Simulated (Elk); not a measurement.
# CdTe (F-43m): optical spectra by all-electron TDDFT kernels and BSE

Aim: the absorption spectrum of CdTe (F-43m) from independent particles, RPA, two TDDFT kernels and the Bethe-Salpeter equation.

Method: PBE with a scissors shift, linear response and BSE, all-electron APW+lo, in Elk 11.2.3 (patched build).

**1. The structure**

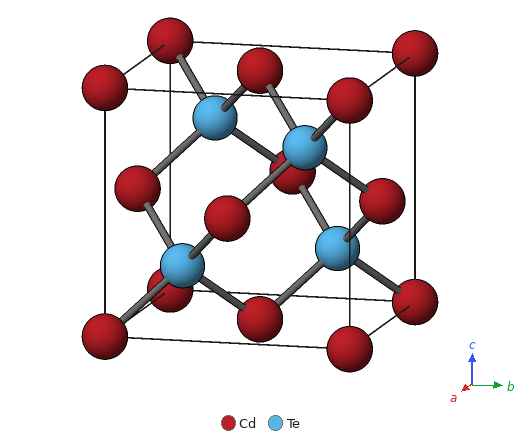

The cell as given, slightly off an axis (cadmium red, tellurium blue). This picture shows the conventional cell, with its axes. Bonds to atoms that aren't drawn are left out. Some periodic images of atoms are drawn too.

The cell and positions come from the Crystallography Open Database and are kept as given unless a step says otherwise. Spin-orbit coupling is left out unless a step names it.

**2. Ground state**

elk.in reads:

```
tasks
  0

xctype
  20

rgkmax
  8.5

gmaxvr
  18.0

lmaxapw
  10

lmaxo
  8

nxlo
  2

lorbcnd
  .true.

autolinengy
  .true.

tshift
  .false.

ngridk
  6 6 6

swidth
  0.0005

maxscl
  80

sppath
  './'

avec
  0.0000000000 6.1227126438 6.1227126438
  6.1227126438 0.0000000000 6.1227126438
  6.1227126438 6.1227126438 0.0000000000

atoms
  2
  'Cd.in'
  1
  0.0000000000 0.0000000000 0.0000000000
  'Te.in'
  1
  0.2500000000 0.2500000000 0.2500000000
```

On the command line:

```console
$ OMP_NUM_THREADS=16 elk > log
```

Numbers of over 12 decimals in the logs are rounded to 6 here.

Output:

```text
┌─────────────────────────┐
│ Elk code version 11.2.3 │
└─────────────────────────┘

All units are atomic (Hartree, Bohr, etc.)

┌─────────────────────────────────────────────────┐
│ Ground-state run starting from atomic densities │
└─────────────────────────────────────────────────┘

Lattice vectors :
   0.000000000       6.122712644       6.122712644
   6.122712644       0.000000000       6.122712644
   6.122712644       6.122712644       0.000000000

Reciprocal lattice vectors :
 -0.5131047032      0.5131047032      0.5131047032
  0.5131047032     -0.5131047032      0.5131047032
  0.5131047032      0.5131047032     -0.5131047032

Unit cell volume      :    459.0517289
Brillouin zone volume :   0.5403535110

Muffin-tin inner radius fraction :   0.1000000000E-01

Nuclei treated as point charges

Species : 1 (Cd)
 parameters loaded from : Cd.in
 name : cadmium
 nuclear charge    :   -48.00000000
 electronic charge :    48.00000000
 atomic mass :    204912.7176
 muffin-tin radius :    2.600000000
 number of radial points in muffin-tin :   1193
 inner part over the whole radius :   0.9972693929E-02
 number on inner part of muffin-tin    :    850
 approximate nuclear radius :   0.8708852602E-04
 number of mesh points to nuclear radius :    426
 atomic positions (lattice), magnetic fields (Cartesian) :
  1 :   0.00000000  0.00000000  0.00000000    0.00000000  0.00000000  0.00000000

Species : 2 (Te)
 parameters loaded from : Te.in
 name : tellurium
 nuclear charge    :   -52.00000000
 electronic charge :    52.00000000
 atomic mass :    232600.5708
 muffin-tin radius :    2.600000000
 number of radial points in muffin-tin :   1193
 inner part over the whole radius :   0.9992174838E-02
 number on inner part of muffin-tin    :    851
 approximate nuclear radius :   0.8944870508E-04
 number of mesh points to nuclear radius :    430
 atomic positions (lattice), magnetic fields (Cartesian) :
  1 :   0.25000000  0.25000000  0.25000000    0.00000000  0.00000000  0.00000000

Total number of atoms per unit cell :    2
Total muffin-tin volume :    147.2443533
 ratio of muffin-tin to unit cell volume :   0.3207576489

Spin treatment :
 spin-unpolarised

Number of Bravais lattice symmetries :   48
Number of crystal symmetries         :   24
Crystal has no inversion symmetry
Complex Hermitian eigensolver will be used

k-point grid :      6     6     6
k-point offset :    0.000000000       0.000000000       0.000000000
k-point set is reduced with full crystal symmetry group
Total number of k-points :       22

Muffin-tin radius times maximum |G+k| :    8.500000000
 using average radius
Maximum |G+k| for APW functions       :    3.269230769
Maximum (1/2)|G+k|²                   :    5.343934911
Maximum |G| for potential and density :    18.00000000
Constant for pseudocharge density :   12
 order of it for each species :   19  19
[...]
core electron kinetic       :      12702.483873207
 Coulomb                     :     -25116.919758055
 Coulomb potential           :     -20120.084548564
 nuclear-nuclear             :     -1100.9929421090
 electron-nuclear            :     -27932.470523667
 Hartree                     :      3916.5437077210
 Madelung                    :     -15056.877483773
 xc potential                :     -439.14159067883
 exchange                    :     -325.50226078642
 correlation                 :     -5.379574
 electron entropic           :    -0.10209980167072E-11
 total energy                :     -12393.415583554

Difference between fixed linearisation and Fermi energies (dlefe) :  -0.2182638429

Density of states at Fermi energy :   0.1999573885E-06
 (states/Hartree/unit cell)

Estimated indirect band gap :   0.3970301085E-01
 from k-point 1 to k-point 1
Estimated direct band gap   :   0.3970301085E-01
 at k-point 1

Charges :
 core                        :    66.00000000
 valence                     :    34.00000000
 interstitial                :    3.327599518
 muffin-tins (core leakage)
  species : 1 (Cd)
   atom 1                    :    46.53407810     (  0.2526708303E-03)
  species : 2 (Te)
   atom 1                    :    50.13832239     (  0.4041369732E-03)
 total in muffin-tins        :    96.67240048
 total calculated charge     :    99.99942038
 total charge                :    100.0000000
 error                       :   0.5796163220E-03

[... loops left out ...]

┌──────────────────┐
│ Loop number : 16 │
└──────────────────┘

Energies :
 Fermi                       :     0.130077
 sum of occupied eigenvalues :     -7494.7231769288
 electron kinetic            :      13055.130950519
 core electron kinetic       :      12701.627557297
 Coulomb                     :     -25117.139752148
 Coulomb potential           :     -20117.947304181
 nuclear-nuclear             :     -1100.9929421090
 electron-nuclear            :     -27934.742619541
 Hartree                     :      3918.5958095017
 Madelung                    :     -15058.166100058
 xc potential                :     -431.90682326715
 exchange                    :     -325.57437552306
 correlation                 :     -5.381083
 electron entropic           :    -0.10219096876930E-11
 total energy                :     -12392.964260299

Difference between fixed linearisation and Fermi energies (dlefe) :  -0.2423284165

Density of states at Fermi energy :   0.1999573601E-06
 (states/Hartree/unit cell)

Estimated indirect band gap :   0.2811506511E-01
 from k-point 1 to k-point 1
Estimated direct band gap   :   0.2811506511E-01
 at k-point 1

Charges :
 core                        :    66.00000000
 valence                     :    34.00000000
 interstitial                :    3.297434019
 muffin-tins (core leakage)
  species : 1 (Cd)
   atom 1                    :    46.66047084     (  0.2434988619E-03)
  species : 2 (Te)
   atom 1                    :    50.04209514     (  0.4022717518E-03)
 total in muffin-tins        :    96.70256598
 total calculated charge     :    99.99943709
 total charge                :    100.0000000
 error                       :   0.5629111622E-03

┌──────────────────────────────┐
│ Self-consistent loop stopped │
└──────────────────────────────┘

Warning : core states of species 1 leak from the muffin-tin :   0.2434988619E-03

Warning : core states of species 2 leak from the muffin-tin :   0.4022717518E-03

Wrote STATE.OUT
```

The job ended after 17 s (16 threads of Arm Neoverse V1, shared host; peak memory 0.45 GiB).

Gap 0.77 eV, least direct gap 0.77 eV on this mesh.

**3. TB09 potential**

Edit elk.in of step 2 so:

```diff
@@ -4,3 +4,3 @@
 xctype
-  20
+  100 208 12
 
@@ -18,9 +18,3 @@
 
-nxlo
-  2
-
 lorbcnd
-  .true.
-
-autolinengy
   .true.
@@ -37,3 +31,15 @@
 maxscl
-  80
+  200
+
+mixtype
+  1
+
+epspot
+  1.e-5
+
+epsengy
+  1.0
+
+beta0
+  0.05
```

On the command line:

```console
$ OMP_NUM_THREADS=16 elk > log
```

Output:

```text
┌─────────────────────────┐
│ Elk code version 11.2.3 │
└─────────────────────────┘

All units are atomic (Hartree, Bohr, etc.)

┌─────────────────────────────────────────────────┐
│ Ground-state run starting from atomic densities │
└─────────────────────────────────────────────────┘

Lattice vectors :
   0.000000000       6.122712644       6.122712644
   6.122712644       0.000000000       6.122712644
   6.122712644       6.122712644       0.000000000

Reciprocal lattice vectors :
 -0.5131047032      0.5131047032      0.5131047032
[...]
species : 2 (Te)
   atom 1                    :    50.15681040     (  0.3861960276E-03)
 total in muffin-tins        :    96.75097995
 total calculated charge     :    99.99947956
 total charge                :    100.0000000
 error                       :   0.5204384074E-03

Tran-Blaha '09 constant c :    1.241645981

┌──────────────────────────────┐
│ Self-consistent loop stopped │
└──────────────────────────────┘

Warning : core states of species 1 leak from the muffin-tin :   0.2286336210E-03

Warning : core states of species 2 leak from the muffin-tin :   0.3861960276E-03

Wrote STATE.OUT
[key lines of the parts left out:]
total energy                :     -12061.661925718
```

Wall time 6.1 min (16 threads); peak memory 0.6 GiB.

Gap 1.88 eV, least direct gap 1.88 eV on this mesh. The potential's own target was not met, but the gap had settled. The shift taken is 1.111 eV.

**4. Shifted mesh for spectra**

Spectra converge faster on a mesh shifted off the symmetry points, so the states are solved again there.

Edit elk.in of step 3 so:

```diff
@@ -4,3 +4,3 @@
 xctype
-  100 208 12
+  20
 
@@ -18,3 +18,9 @@
 
+nxlo
+  2
+
 lorbcnd
+  .true.
+
+autolinengy
   .true.
@@ -24,4 +30,7 @@
 
+spinorb
+  .true.
+
 ngridk
-  6 6 6
+  4 4 4
 
@@ -31,15 +40,9 @@
 maxscl
-  200
+  80
 
-mixtype
-  1
+vkloff
+  0.05 0.15 0.25
 
-epspot
-  1.e-5
-
-epsengy
-  1.0
-
-beta0
-  0.05
+nempty
+  10
```

On the command line:

```console
$ OMP_NUM_THREADS=16 elk > log
```

Output:

```text
┌─────────────────────────┐
│ Elk code version 11.2.3 │
└─────────────────────────┘

All units are atomic (Hartree, Bohr, etc.)

┌─────────────────────────────────────────────────┐
│ Ground-state run starting from atomic densities │
└─────────────────────────────────────────────────┘

Lattice vectors :
   0.000000000       6.122712644       6.122712644
   6.122712644       0.000000000       6.122712644
   6.122712644       6.122712644       0.000000000

Reciprocal lattice vectors :
 -0.5131047032      0.5131047032      0.5131047032
[...]
species : 1 (Cd)
   atom 1                    :   0.1326337594E-21 -0.4289021605E-21 -0.5211355258E-22
  species : 2 (Te)
   atom 1                    :   0.2660123925E-22 -0.7519770048E-22 -0.1120207195E-21
 total in muffin-tins        :   0.1592349987E-21 -0.5040998610E-21 -0.1641342721E-21
 total moment                :  -0.1096234251E-19 -0.7044705266E-21  0.4856031885E-21

┌──────────────────────────────┐
│ Self-consistent loop stopped │
└──────────────────────────────┘

Warning : core states of species 1 leak from the muffin-tin :   0.2433783632E-03

Warning : core states of species 2 leak from the muffin-tin :   0.4024376500E-03

Wrote STATE.OUT
[key lines of the parts left out:]
total energy                :     -12392.968495387
```

Elapsed: 2.6 min, on 16 threads; peak memory 1.4 GiB.

Gap 0.91 eV, least direct gap 0.91 eV on this mesh.

**5. Independent particles**

The simplest spectrum: a sum over transitions, no local fields.

Edit elk.in of step 4 so:

```diff
@@ -1,3 +1,4 @@
 tasks
-  0
+  120
+  121
 
@@ -36,8 +37,2 @@
 
-swidth
-  0.0005
-
-maxscl
-  80
-
 vkloff
@@ -47,2 +42,20 @@
   10
+
+swidth
+  0.00551
+
+scissor
+  0.04083
+
+gmaxrf
+  2.5
+
+wplot
+  217 100 0
+  0.0 0.3997
+
+optcomp
+  1 1
+  2 2
+  3 3
```

On the command line:

```console
$ OMP_NUM_THREADS=16 elk > log
```

Output:

```text
┌─────────────────────────────────┐
│ Elk code version 11.2.3 started │
└─────────────────────────────────┘

Info(readinput): the functional depends on the density's gradient
 muffin-tin radial points multiplied by    2.00000
 (not where nrmtscf is given)

┌────────────────────┐
│ Current task : 120 │
└────────────────────┘

Warning(chksvso): spin-orbit splittings by the second variation are low [figures from our tests cut]: local-orbitals by j (lorbdm 7 and 8, zora) mend levels alone

Warning(init1): few empty states an atom for a second variation :    10.00000000
[...]
Warning(chksvso): spin-orbit splittings by the second variation are low [figures from our tests cut]: local-orbitals by j (lorbdm 7 and 8, zora) mend levels alone

Warning(init1): few empty states an atom for a second variation :    10.00000000
 they are its basis, with spin, DFT+U, afieldc (12 by default), in Hartree-Fock and RDMFT; 30 and more for pressures
Info(dielectric): 1 of 64 k-points
Info(dielectric): 2 of 64 k-points
[... further progress lines ...]

Info(dielectric):
 dielectric tensor written to EPSILON_ij.OUT
 optical conductivity written to SIGMA_ij.OUT
 for components
  i = 1, j = 1
  i = 2, j = 2
  i = 3, j = 3

┌──────────────────┐
│ Elk code stopped │
└──────────────────┘
```

Run time: 9.7 s. Hardware: 16 threads; peak memory 0.52 GiB.

ε(0) = 9.02, tallest peak 21.1 at 5.46 eV.

**6. RPA with local fields**

Local fields come in through the Hartree kernel.

Edit elk.in of step 5 so:

```diff
@@ -1,4 +1,3 @@
 tasks
-  120
-  121
+  320
 
@@ -50,3 +49,3 @@
 gmaxrf
-  2.5
+  1.5
 
@@ -60,2 +59,5 @@
   3 3
+
+fxctype
+  1
```

On the command line:

```console
$ OMP_NUM_THREADS=16 elk > log
```

Output:

```text
┌─────────────────────────────────┐
│ Elk code version 11.2.3 started │
└─────────────────────────────────┘

Info(readinput): the functional depends on the density's gradient
 muffin-tin radial points multiplied by    2.00000
 (not where nrmtscf is given)

┌────────────────────┐
│ Current task : 320 │
└────────────────────┘

Warning(chksvso): spin-orbit splittings by the second variation are low [figures from our tests cut]: local-orbitals by j (lorbdm 7 and 8, zora) mend levels alone

Warning(init1): few empty states an atom for a second variation :    10.00000000
[...]
Info(tddftlr): 1 of 64 k-points
Info(tddftlr): 2 of 64 k-points
[... further progress lines ...]

Info(tddftlr):
 Dielectric tensor written to EPSILON_TDDFT_ij.OUT
 Inverse written to EPSINV_TDDFT_ij.OUT
 Macroscopic part written to EPSM_TDDFT_ij.OUT
 for components
  i = 1, j = 1
  i = 2, j = 2
  i = 3, j = 3

 Faraday angle parameters Δδ and Δβ written to FARADAY.OUT
 MOKE Kerr angle written to KERR_TDDFT.OUT
 Magnetic linear dichroism (MLD) spectrum written to MLD.OUT

 Note that the q-vector is zero and therefore the head of the
 tensor is a 3 × 3 matrix and the wings are 3 × ngrf matrices

┌──────────────────┐
│ Elk code stopped │
└──────────────────┘
```

The job ended after 16 s (16 threads; peak memory 0.78 GiB).

ε(0) = 8.37, tallest peak 17.9 at 5.56 eV.

**7. Bootstrap kernel**

The bootstrap kernel is long-ranged and tied to the screening, and can bind an exciton.

Edit elk.in of step 6 so:

```diff
@@ -61,3 +61,3 @@
 fxctype
-  1
+  210
```

On the command line:

```console
$ OMP_NUM_THREADS=16 elk > log
```

Output:

```text
┌─────────────────────────────────┐
│ Elk code version 11.2.3 started │
└─────────────────────────────────┘

Info(readinput): the functional depends on the density's gradient
 muffin-tin radial points multiplied by    2.00000
 (not where nrmtscf is given)

┌────────────────────┐
│ Current task : 320 │
└────────────────────┘

Warning(chksvso): spin-orbit splittings by the second variation are low [figures from our tests cut]: local-orbitals by j (lorbdm 7 and 8, zora) mend levels alone

Warning(init1): few empty states an atom for a second variation :    10.00000000
[...]
Info(tddftlr): done 10 bootstrap iterations
 head of matrix v⁻¹⸍² f_xc v⁻¹⸍² :   0.9805201229E-01
  multiplied by -4π gives α :   -1.232157926

Info(tddftlr):
 Dielectric tensor written to EPSILON_TDDFT_ij.OUT
 Inverse written to EPSINV_TDDFT_ij.OUT
 Macroscopic part written to EPSM_TDDFT_ij.OUT
 for components
  i = 1, j = 1
  i = 2, j = 2
  i = 3, j = 3

 Faraday angle parameters Δδ and Δβ written to FARADAY.OUT
 MOKE Kerr angle written to KERR_TDDFT.OUT
 Magnetic linear dichroism (MLD) spectrum written to MLD.OUT

 Note that the q-vector is zero and therefore the head of the
 tensor is a 3 × 3 matrix and the wings are 3 × ngrf matrices

┌──────────────────┐
│ Elk code stopped │
└──────────────────┘
```

Elapsed: 18 s, on 16 threads; peak memory 0.78 GiB.

ε(0) = 9.13, tallest peak 17.7 at 5.46 eV.

**8. Adiabatic LDA kernel**

A local kernel lacks the 1/q² term that binds excitons in a solid.

Edit elk.in of step 7 so:

```diff
@@ -61,3 +61,3 @@
 fxctype
-  210
+  3
```

On the command line:

```console
$ OMP_NUM_THREADS=16 elk > log
```

Output:

```text
┌─────────────────────────────────┐
│ Elk code version 11.2.3 started │
└─────────────────────────────────┘

Info(readinput): the functional depends on the density's gradient
 muffin-tin radial points multiplied by    2.00000
 (not where nrmtscf is given)

┌────────────────────┐
│ Current task : 320 │
└────────────────────┘

Warning(chksvso): spin-orbit splittings by the second variation are low [figures from our tests cut]: local-orbitals by j (lorbdm 7 and 8, zora) mend levels alone

Warning(init1): few empty states an atom for a second variation :    10.00000000
[...]
Info(tddftlr): 1 of 64 k-points
Info(tddftlr): 2 of 64 k-points
[... further progress lines ...]

Info(tddftlr):
 Dielectric tensor written to EPSILON_TDDFT_ij.OUT
 Inverse written to EPSINV_TDDFT_ij.OUT
 Macroscopic part written to EPSM_TDDFT_ij.OUT
 for components
  i = 1, j = 1
  i = 2, j = 2
  i = 3, j = 3

 Faraday angle parameters Δδ and Δβ written to FARADAY.OUT
 MOKE Kerr angle written to KERR_TDDFT.OUT
 Magnetic linear dichroism (MLD) spectrum written to MLD.OUT

 Note that the q-vector is zero and therefore the head of the
 tensor is a 3 × 3 matrix and the wings are 3 × ngrf matrices

┌──────────────────┐
│ Elk code stopped │
└──────────────────┘
```

Run time: 19 s. Hardware: 16 threads; peak memory 0.78 GiB; 2.5 min of CPU time.

ε(0) = 8.72, tallest peak 18.3 at 5.46 eV.

**9. Inverse dielectric matrix**

The static inverse dielectric matrix screens the electron-hole attraction in the next steps.

Edit elk.in of step 8 so:

```diff
@@ -1,3 +1,3 @@
 tasks
-  320
+  180
 
@@ -49,3 +49,3 @@
 gmaxrf
-  1.5
+  2.5
 
@@ -59,5 +59,2 @@
   3 3
-
-fxctype
-  3
```

On the command line:

```console
$ OMP_NUM_THREADS=16 elk > log
```

Output:

```text
┌─────────────────────────────────┐
│ Elk code version 11.2.3 started │
└─────────────────────────────────┘

Info(readinput): the functional depends on the density's gradient
 muffin-tin radial points multiplied by    2.00000
 (not where nrmtscf is given)

┌────────────────────┐
│ Current task : 180 │
└────────────────────┘

Warning(chksvso): spin-orbit splittings by the second variation are low [figures from our tests cut]: local-orbitals by j (lorbdm 7 and 8, zora) mend levels alone

Warning(init1): few empty states an atom for a second variation :    10.00000000
 they are its basis, with spin, DFT+U, afieldc (12 by default), in Hartree-Fock and RDMFT; 30 and more for pressures

Info(epsinv): 1 of 10 q-points
Info(epsinv): 2 of 10 q-points
[... further progress lines ...]

Info(writeepsinv):
 inverse RPA dielectric function, ϵ⁻¹(G,G',q,w), written to EPSINV.OUT

┌──────────────────┐
│ Elk code stopped │
└──────────────────┘
```

Wall time 9.3 min (16 threads); peak memory 0.79 GiB.

[end of part 1 of 2]

[Paths, hosts, dates, memory and timing lines, banners, echoed tables and standing remarks are left out of the program output.]

[Logs are printed without paths, hosts, clocks, repeated set-up lines and the standing remarks that a program may print on its own settings, such as how far it seeks lower states.]

[Runs of the session that timed out or met a known fault of the program may be left out.]

[Hosts, paths, dates, database ids (printed as entryN), source tags and the programs' standing remarks are cut or masked in the printed files.]
